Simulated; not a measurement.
# Fe₃ZnC: exchange against distance

Fe₃ZnC, cubic, space group Pm3̄m (No. 221), with a = 3.773 Å. The couplings belong to the ferromagnetic state, computed with PBEsol (a plane-wave cutoff of 420 eV and 10 × 10 × 10 k-points); the moments are 1.34 μB on Fe, counted near the atoms alone. They come from small turns of the moments, whose directions were held while everything else could respond. Energies follow E = −Σ J(ij) e(i)·e(j) over all i ≠ j (each pair enters twice) with unit vectors e; J > 0 favours parallel moments.

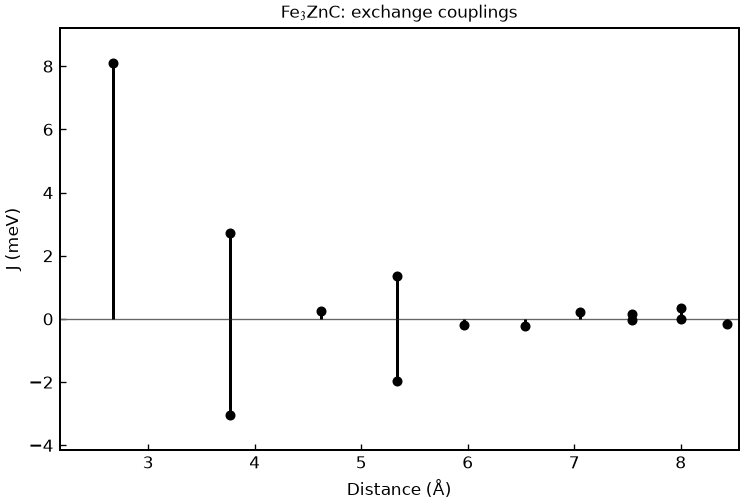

The strongest coupling, 8.10 meV, joins Fe–Fe pairs 2.67 Å apart (8 neighbours) and favours parallel moments. No pair farther apart than 5.34 Å has more than a tenth of the largest coupling (pairs were taken out to 8.4 Å). Not all pairs are satisfied: 27 % of the summed |J| works against the order that the crystal takes in this run. As a check, the couplings were set against total energies of other collinear orders: the costliest of the three lies 53.5 meV a magnetic atom above this state in self-consistent runs, and 57.3 meV by the couplings. This is the order of the calculation; it isn't set against experiment here. The cell is a computed one from the Materials Project, not a measured one.

What the underlying runs cost (PBEsol, spin-polarised, ZnFe3C, cutoff 420 eV), all on 4 threads of Arm Neoverse V1, shared host:

| run | atoms | k-mesh | wall time |
| --- | --- | --- | --- |
| SCF | 10 | 10×5×10 | 77 s |
| SCF | 10 | 5×10×10 | 18 s |
| SCF | 10 | 10×10×5 | 40 s |
| SCF, exchange couplings and bands, from a saved state | 5 | 10×10×10 | 12 min |

Each time is that of one step. Some steps read the files of earlier runs, which need not all be listed here.
